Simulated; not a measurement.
# AlC (quartet): correlated methods under varied settings at distance Al1–C2 = 2.172 Å

Aim: run AlC (quartet) at one geometry under a spread of methods and options, and see what each costs and gives.

Method: the settings change from run to run; program: unnamed code, Gaussian basis.

23 further runs of the same task are left out: 16 that didn't finish, 7 set aside as unsound or not needed.

**1. The system**

The geometry derives from a PBE0/def2-TZVP stationary point (not a proven minimum). One bond is set to the value named and the two fragments are kept rigid.

2 atoms, charge 0, spin multiplicity 4.

Atoms are counted from 1 here; the program's logs count them from 0.

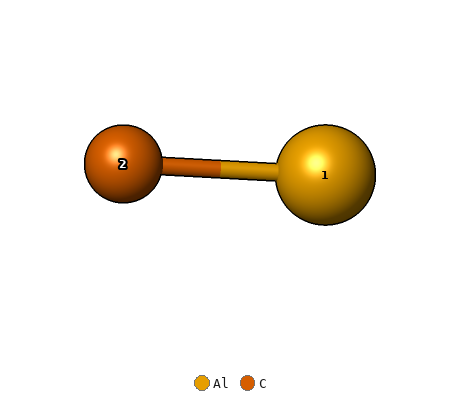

The structure; aluminium amber, carbon orange; atoms are numbered from 1 in the order of the file.

**2. HF/cc-pVDZ**

in.yaml reads:

```yaml
crystal:
  periodic: [false, false, false]
  atoms:
    - {symbol: Al, position_ang: [0.000000, 0.000000, 0.000000]}
    - {symbol: C, position_ang: [0.000000, 0.000000, 2.172000]}
basis:
  gaussian: {orbitals: cc-pVDZ}
magnetization: {spin_polarized: false, initial_magnetization: 3}
hamiltonian: {xc: hf}
accuracy: high
output: {forces: true, orbitals: {seedname: orbitals}}
```

On the command line:

```sh
dft run in.yaml --threads 1 --pin off --events-out ev --progress --plain --max-ram 2393MiB
```

Output:

```text
Functional definition: HF
  name "HF"
  cite "Fock, Z. Phys. 61, 126 (1930) doi:10.1007/BF01340294"
  parent pbe
  exchange = exact_x
  correlation = 0
611 factors; integrals over basis functions are off by at most 3.3e-9 eV
mean field evaluation 1: about -7608.2841 eV, gradient 7.5e0 eV
mean field evaluation 2: about -7608.2860 eV, gradient 7.5e0 eV
mean field evaluation 4: about -7609.2632 eV, gradient 3.1e0 eV
mean field evaluation 8: about -7609.4822 eV, gradient 9.5e-2 eV
mean field evaluation 16: about -7593.1574 eV, gradient 5.6e1 eV
mean field -7609.48220850 eV, -279.6433132702 hartree, gradient 2.5e-8 eV, S^2 3.750000; 0 other end points of the search recorded, 0 dependent functions left out
the calculation of the forces begins
reference -7609.48220850 eV, -279.6433132702 hartree; 11, 8 occupied and 21, 24 virtual orbitals, 611 factors
Total energy: -7609.48220850 eV, -279.6433132702 hartree
Atom 0 at     0.000000     0.000000     0.000000 Å, force     0.000000    -0.000000     1.482544 eV/Å
Atom 1 at     0.000000     0.000000     2.172000 Å, force    -0.000000     0.000000    -1.482544 eV/Å
Dipole moment:     0.000000     0.000000    -0.434073 e Å
```

Wall time 0.75 s (1 thread of Arm Neoverse N1, shared host).

**3. NEVPT4(SD)(3,5)/def2-SVP**

in.yaml reads:

```yaml
crystal:
  periodic: [false, false, false]
  atoms:
    - {symbol: Al, position_ang: [0.000000, 0.000000, 0.000000]}
    - {symbol: C, position_ang: [0.000000, 0.000000, 2.172000]}
basis:
  gaussian: {orbitals: def2-SVP}
magnetization: {spin_polarized: false, initial_magnetization: 3}
hamiltonian: {pseudopotentials: {relativity: none}}
correlation: {method: fic_nevpt4_sd, electrons: outside_noble_gas, active_space: {window: {electrons: 3, orbitals: 5}, states: [{multiplicity: 4, weights: [1, 1]}], root: 0}}
accuracy: high
```

Launched as before.

Output:

```text
Functional definition: HF
  name "HF"
  cite "Fock, Z. Phys. 61, 126 (1930) doi:10.1007/BF01340294"
  parent pbe
  exchange = exact_x
  correlation = 0
561 factors; integrals over basis functions are off by at most 3.8e-9 eV
mean field evaluation 1: about -7604.9069 eV, gradient 7.9e0 eV
mean field evaluation 2: about -7604.9089 eV, gradient 7.9e0 eV
mean field evaluation 4: about -7605.9772 eV, gradient 3.3e0 eV
mean field evaluation 8: about -7606.2574 eV, gradient 7.7e-2 eV
mean field evaluation 16: about -7601.4081 eV, gradient 6.9e0 eV
mean field evaluation 32: about -7602.1671 eV, gradient 1.8e0 eV
mean field -7606.25683736 eV, -279.5247830669 hartree, gradient 1.9e-8 eV, S^2 3.750000; 3 other end points of the search recorded, 0 dependent functions left out
reference -7606.25683736 eV, -279.5247830669 hartree; 11, 8 occupied and 21, 24 virtual orbitals, 561 factors
state -7605.85277797 eV, -279.5099341582 hartree
state -7602.62918207 eV, -279.3914691939 hartree
state -7605.85277797 eV, -279.5099341582 hartree; corrected -7609.84971647 eV, -279.6568189390 hartree
state -7602.62918207 eV, -279.3914691939 hartree; corrected -7606.65147803 eV, -279.5392858442 hartree
Total energy: -7609.84971647 eV, -279.6568189390 hartree
```

It took 1.9 s on 1 thread of Arm Neoverse N1, shared host.

From the report: 10 determinants; active occupations (of the averaged states) 1.00, 0.99, 0.50, 0.50, 0.01.

**4. MRCISD+Q(relaxed)(7,5)/6-31G**

in.yaml reads:

```yaml
crystal:
  periodic: [false, false, false]
  atoms:
    - {symbol: Al, position_ang: [0.000000, 0.000000, 0.000000]}
    - {symbol: C, position_ang: [0.000000, 0.000000, 2.172000]}
basis:
  gaussian: {orbitals: 6-31G}
magnetization: {spin_polarized: false, initial_magnetization: 3}
correlation: {method: fic_mrcisd_q_relaxed, electrons: valence, active_space: {window: {electrons: 7, orbitals: 5}}}
```

Launched as before.

Output:

```text
Functional definition: HF
  name "HF"
  cite "Fock, Z. Phys. 61, 126 (1930) doi:10.1007/BF01340294"
  parent pbe
  exchange = exact_x
  correlation = 0
265 factors; integrals over basis functions are off by at most 1.1e-4 eV
mean field evaluation 1: about -7607.4021 eV, gradient 6.4e0 eV
mean field evaluation 2: about -7607.4278 eV, gradient 6.4e0 eV
mean field evaluation 4: about -7608.3816 eV, gradient 3.3e0 eV
mean field evaluation 8: about -7608.6101 eV, gradient 2.6e-1 eV
mean field evaluation 16: about -7608.6115 eV, gradient 1.2e-6 eV
mean field evaluation 32: about -7607.9480 eV, gradient 5.4e0 eV
mean field evaluation 64: about -7604.2012 eV, gradient 4.9e-4 eV
mean field -7608.61154383 eV, -279.6113169335 hartree, gradient 1.3e-6 eV, S^2 3.750000; 6 other end points of the search recorded, 0 dependent functions left out
reference -7608.61154383 eV, -279.6113169335 hartree; 11, 8 occupied and 11, 14 virtual orbitals, 265 factors
state -7608.61154383 eV, -279.6113169335 hartree
contracted CI cycle   1: correlation 0.00000000 eV, 0.0000000000 hartree, residual 8.69e0 eV
contracted CI cycle   2: correlation -1.96617718 eV, -0.0722556785 hartree, residual 2.11e0 eV
contracted CI cycle   3: correlation -2.12147722 eV, -0.0779628498 hartree, residual 1.18e0 eV
contracted CI cycle   4: correlation -2.17143974 eV, -0.0797989387 hartree, residual 4.58e-1 eV
contracted CI cycle   5: correlation -2.17872371 eV, -0.0800666194 hartree, residual 1.38e-1 eV
contracted CI cycle   6: correlation -2.17952954 eV, -0.0800962331 hartree, residual 4.69e-2 eV
contracted CI cycle   7: correlation -2.17961683 eV, -0.0800994412 hartree, residual 1.73e-2 eV
contracted CI cycle   8: correlation -2.17962665 eV, -0.0800998019 hartree, residual 8.13e-3 eV
contracted CI cycle   9: correlation -2.17962868 eV, -0.0800998766 hartree, residual 3.24e-3 eV
contracted CI cycle  10: correlation -2.17962909 eV, -0.0800998917 hartree, residual 1.28e-3 eV
contracted CI cycle  11: correlation -2.17962916 eV, -0.0800998941 hartree, residual 4.34e-4 eV
contracted CI cycle  12: correlation -2.17962916 eV, -0.0800998943 hartree, residual 1.26e-4 eV
state -7608.61154383 eV, -279.6113169335 hartree; corrected -7611.01420012 eV, -279.6996129235 hartree
Total energy: -7611.01420012 eV, -279.6996129235 hartree
```

Run time: 0.93 s. Hardware: 1 thread of Arm Neoverse N1, shared host.

From the report: 3 determinants; active occupations 2.00, 2.00, 1.00, 1.00, 1.00.

**5. CCSD on UHF/6-31G**

in.yaml reads:

```yaml
crystal:
  periodic: [false, false, false]
  atoms:
    - {symbol: Al, position_ang: [0.000000, 0.000000, 0.000000]}
    - {symbol: C, position_ang: [0.000000, 0.000000, 2.172000]}
basis:
  gaussian: {orbitals: 6-31G}
magnetization: {spin_polarized: true, initial_magnetization: 3}
correlation: {method: ccsd, electrons: outside_noble_gas}
scf: {lower_state_search: off}
```

Launched as before.

Output:

```text
Functional definition: HF
  name "HF"
  cite "Fock, Z. Phys. 61, 126 (1930) doi:10.1007/BF01340294"
  parent pbe
  exchange = exact_x
  correlation = 0
these checks for a lower state are left out or cut short: stability, starts, cluster_reference, orbital_swaps, neighbouring_geometries, increment
265 factors; integrals over basis functions are off by at most 1.1e-4 eV
mean field evaluation 1: about -7607.4528 eV, gradient 8.8e0 eV
mean field evaluation 2: about -7607.4808 eV, gradient 8.7e0 eV
mean field evaluation 4: about -7608.5020 eV, gradient 1.8e0 eV
mean field evaluation 8: about -7608.6575 eV, gradient 8.8e-2 eV
mean field evaluation 16: about -7608.6580 eV, gradient 3.6e-6 eV
mean field -7608.65796284 eV, -279.6130228009 hartree, gradient 3.6e-6 eV, S^2 3.755990; 0 other end points of the search recorded, 0 dependent functions left out
6 core orbitals not correlated: weight in the atoms' cores, before any rotation towards them, 1.000 or more for the frozen orbitals, at most 0.000 for the correlated occupied ones
reference -7608.65796284 eV, -279.6130228009 hartree; 5, 2 occupied and 11, 14 virtual orbitals, 265 factors
second order -1.55296512 eV of doubles, -0.00000000 eV of singles
cycle   1  -1.92938721 eV  change   -3.8e-1 eV  update   8.3e-2
cycle   2  -2.18229914 eV  change   -2.5e-1 eV  update   4.1e-2
cycle   3  -2.22350872 eV  change   -4.1e-2 eV  update   2.0e-2
cycle   4  -2.23616218 eV  change   -1.3e-2 eV  update   1.3e-2
cycle   5  -2.25408212 eV  change   -1.8e-2 eV  update   6.3e-3
cycle   6  -2.25304160 eV  change    1.0e-3 eV  update   1.9e-3
cycle   7  -2.25416036 eV  change   -1.1e-3 eV  update   7.3e-4
cycle   8  -2.25460361 eV  change   -4.4e-4 eV  update   3.3e-4
cycle   9  -2.25421642 eV  change    3.9e-4 eV  update   1.2e-4
cycle  10  -2.25439191 eV  change   -1.8e-4 eV  update   5.1e-5
cycle  11  -2.25439423 eV  change   -2.3e-6 eV  update   2.3e-5
cycle  12  -2.25438253 eV  change    1.2e-5 eV  update   1.1e-5
cycle  13  -2.25437847 eV  change    4.1e-6 eV  update   3.3e-6
Total energy: -7610.91234132 eV, -279.6958696817 hartree
Checks for a lower state left out: stability, starts, cluster_reference, orbital_swaps, neighbouring_geometries, increment
```

Run time: 0.36 s. Hardware: 1 thread of Arm Neoverse N1, shared host.

From the report: ⟨S²⟩ of the determinant 3.756 (pure quartet: 3.75); correlation -2.2544 eV; T1 0.045; largest double amplitude 0.08.

**6. CASSCF(3,9)/cc-pVDZ**

in.yaml reads:

```yaml
crystal:
  periodic: [false, false, false]
  atoms:
    - {symbol: Al, position_ang: [0.000000, 0.000000, 0.000000]}
    - {symbol: C, position_ang: [0.000000, 0.000000, 2.172000]}
basis:
  gaussian: {orbitals: cc-pVDZ}
magnetization: {spin_polarized: false, initial_magnetization: 3}
hamiltonian: {pseudopotentials: {relativity: none}}
correlation: {active_space: {window: {electrons: 3, orbitals: 9}, states: [{multiplicity: 4, weights: [1, 1, 0.5, 1]}]}}
accuracy: high
```

Launched as before.

Output:

```text
Functional definition: HF
  name "HF"
  cite "Fock, Z. Phys. 61, 126 (1930) doi:10.1007/BF01340294"
  parent pbe
  exchange = exact_x
  correlation = 0
611 factors; integrals over basis functions are off by at most 3.3e-9 eV
mean field evaluation 1: about -7608.2841 eV, gradient 7.5e0 eV
mean field evaluation 2: about -7608.2860 eV, gradient 7.5e0 eV
mean field evaluation 4: about -7609.2632 eV, gradient 3.1e0 eV
mean field evaluation 8: about -7609.4822 eV, gradient 9.5e-2 eV
mean field evaluation 16: about -7602.5879 eV, gradient 2.0e1 eV
mean field evaluation 32: about -7605.7352 eV, gradient 7.2e0 eV
mean field -7609.48220850 eV, -279.6433132702 hartree, gradient 2.5e-8 eV, S^2 3.750000; 6 other end points of the search recorded, 0 dependent functions left out
reference -7609.48220850 eV, -279.6433132702 hartree; 11, 8 occupied and 21, 24 virtual orbitals, 611 factors
state -7609.41760978 eV, -279.6409393108 hartree
state -7606.28741747 eV, -279.5259068652 hartree
state -7606.28496600 eV, -279.5258167754 hartree
state -7606.18687937 eV, -279.5222121580 hartree
Total energy: -7607.15268275 eV, -279.5577047776 hartree
```

Wall time 7 s (1 thread of Arm Neoverse N1, shared host).

From the report: 84 determinants; active occupations (of the averaged states) 0.84, 0.84, 0.56, 0.44, 0.30, 0.01, 0.00, 0.00, 0.00.

(Continued in part 2 of 2.)
